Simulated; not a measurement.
## SiC (P6_3mc): optical mode 6 A1 against strain, fitted and tested on a withheld row

System: SiC (P6_3mc), 4 C and 4 Si in the cell. From the study “SiC (P6_3mc) under uniaxial strain along c”.

Method: DFT LDA, scalar-relativistic, plane waves, PAW; PAW set soft_1. Settings shared by all rows: cutoff 420 eV, 9×9×4 k-mesh. These are harmonic frequencies at zero temperature: anharmonic shifts, linewidths and thermal expansion are left out. The PAW files were made for PBE; the program adapts parts of them to the functional of the run, but their partial waves stay those of PBE, an approximation that was not tested in this session. Only the zone centre was solved, so an instability at another wavevector cannot show here.

Without the LO-TO term; optical modes are counted from below at rest and tracked from member to member by their patterns, and modes that stay within 0.3 cm⁻¹ of each other stand once; labels, where given, are those at rest; the 10 lowest of 14 levels; the edges not held and the atoms are relaxed in each cell.

Computed values, one withheld:

```tsv
strain (%)	optical mode 6 A1 (cm⁻¹)
-4	626.44
-3	623.99
-2	620.10
-1	614.67
0	607.61
1	?
2	588.13
3	575.56
4	561.05
```

Choose a law, fit it, and give the withheld optical mode 6 A1 (strain = 1 %).

**Law.** A mode that keeps its pattern shifts smoothly with strain, linearly at first; a cubic holds the slope and its change. In symbols, ω = c0 + c1 x + c2 x² + c3 x³, x in %, with optical mode 6 A1 in cm⁻¹.

**Fit.** Least squares on 8 rows gives c0 = 607.585, c1 = -7.9354, c2 = -0.86572 and c3 = -0.014922.

```tsv
strain (%)	computed	fit	computed − fit
-4	626.44	626.430	0.010
-3	623.99	624.003	-0.013
-2	620.10	620.112	-0.012
-1	614.67	614.670	0.000
0	607.61	607.585	0.025
2	588.13	588.132	-0.002
3	575.56	575.584	-0.024
4	561.05	561.037	0.013
```

At zero strain the mode shifts by -7.94 cm⁻¹, or -1.31 %, for each percent of strain.

**Prediction.** At strain = 1 % the law predicts 598.769 cm⁻¹. The computed value is 598.78 cm⁻¹, 0.011 above the prediction (under 0.1 % of it). The row lies between fitted rows, so this is an interpolation. The miss is smaller than the rms residual of the fit, 0.015.

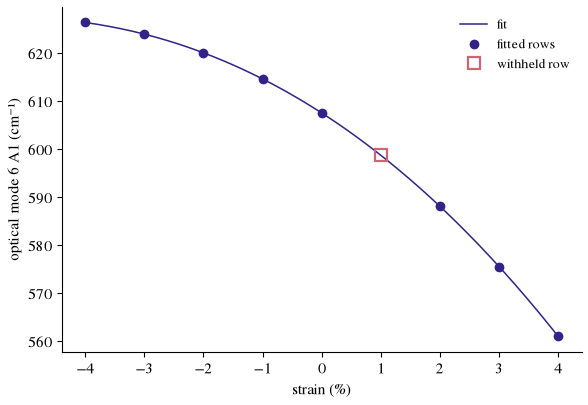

The rows, the fitted law and the withheld row.

Wall times in the study that this comes from, which may hold more runs than are used here (LDA, SiC, 8 atoms, k-mesh 9×9×4, cutoff 420 eV), all on 8 threads of Arm Neoverse V1, shared host:

| run | runs | wall time |
| --- | --- | --- |
| cell relaxation | 10 | 4.5 to 14 s each |
| DFPT phonons | 9 | 43 to 45 s each |

[Logs are printed without paths, hosts, clocks, repeated set-up lines and the standing remarks that a program may print on its own settings, such as how far it seeks lower states.]

[Hosts, paths, dates, database ids (printed as entryN), source tags and the programs' standing remarks are cut or masked in the printed files.]
